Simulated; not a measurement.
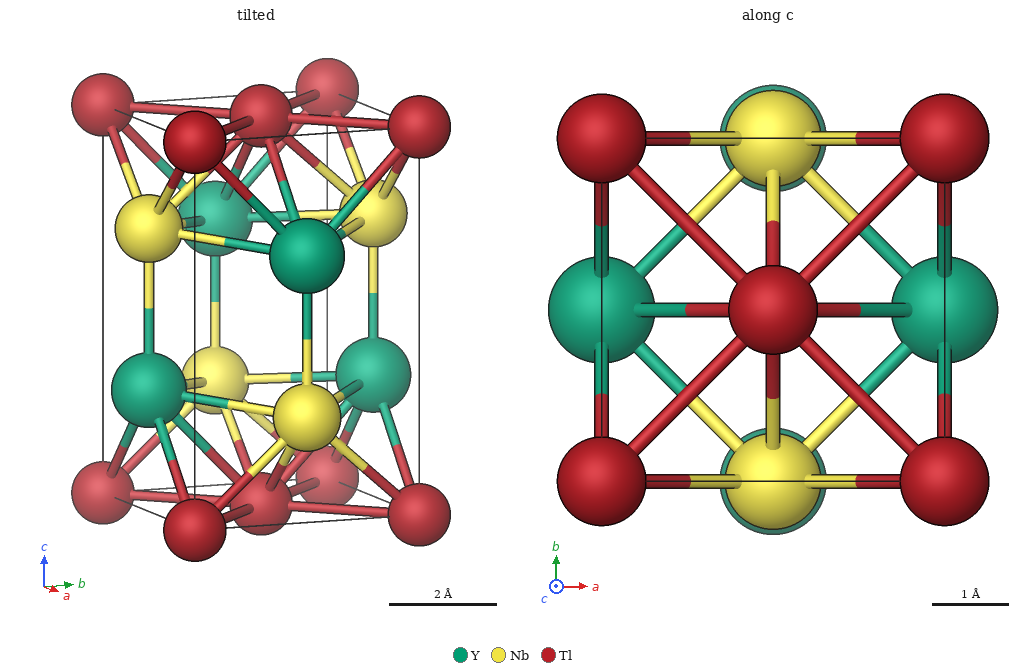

Ball-and-stick drawing of the structure, looking slightly off an axis and along the c axis. The outline marks the conventional unit cell. Cell: a = 4.55 Å, b = 4.55 Å, c = 7.38 Å, α = 90.00°, β = 90.00°, γ = 90.00°.

Its origin is a structure type filled with these elements by a generator (whether the compound takes this form wasn't checked). Earlier steps of the study may have refined or changed the cell and positions. It was the input of a calculation with the program.

> In words:

Composition: YNbTl. Its lattice is primitive tetragonal, its space group P4/nmm (No. 129). Structure type: PbFCl type. One cell contains 2 Y, 2 Nb, 2 Tl, 6 atoms in all. Y is coordinated by five Nb and four Tl (about 3.1 to 3.2 Å to Nb, 3.2 Å to Tl). The coordination shell of Nb holds five Y and four Tl (about 3.1 to 3.2 Å to Y, 3.0 Å to Tl). Tl is coordinated by four Y, four Nb and four Tl in a distorted cuboctahedral arrangement (about 3.2 Å to Y, 3.0 Å to Nb, 3.2 Å to Tl). The bonds build a three-dimensional framework.

Computational set-up: DFT PBE, scalar-relativistic, plane waves, PAW, 420 eV cutoff, an 8×8×6 k-point grid, Gaussian smearing of 0.1 eV, no spin polarisation.

> What does the calculation say: metal or gapped?

A metal: bands cross the Fermi level.

> Predict the Bader charges.

Y +1.17 e; Nb -0.35 e; Tl -0.82 e.

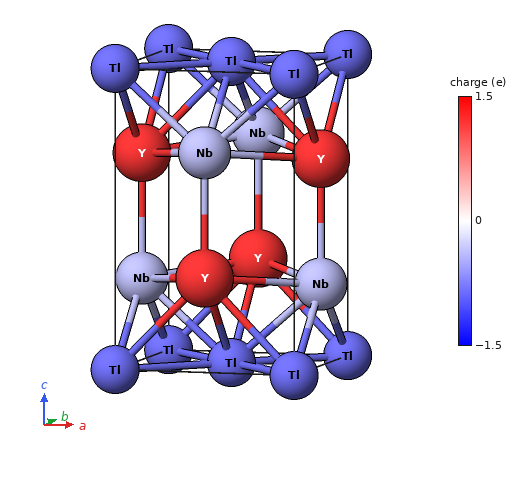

The atoms coloured by those charges. The run's cell of 6 atoms is drawn.

> Has the structure come to rest?

Yes. All forces vanish to within 0.01 eV/Å. The pressure is 0.0 GPa, close to zero.

Cost: the PBE single point behind this (6 atoms in its input) took 1.7 min on one thread of Arm Neoverse V2, with a peak memory of 0.85 GiB. Command: `dft run input.yaml --threads 1 --pin off --max-ram 2560MiB --backend cpu --events-out ev --progress --plain --runs-dir out`. The host was shared, so the time is rough. The program was a development build.
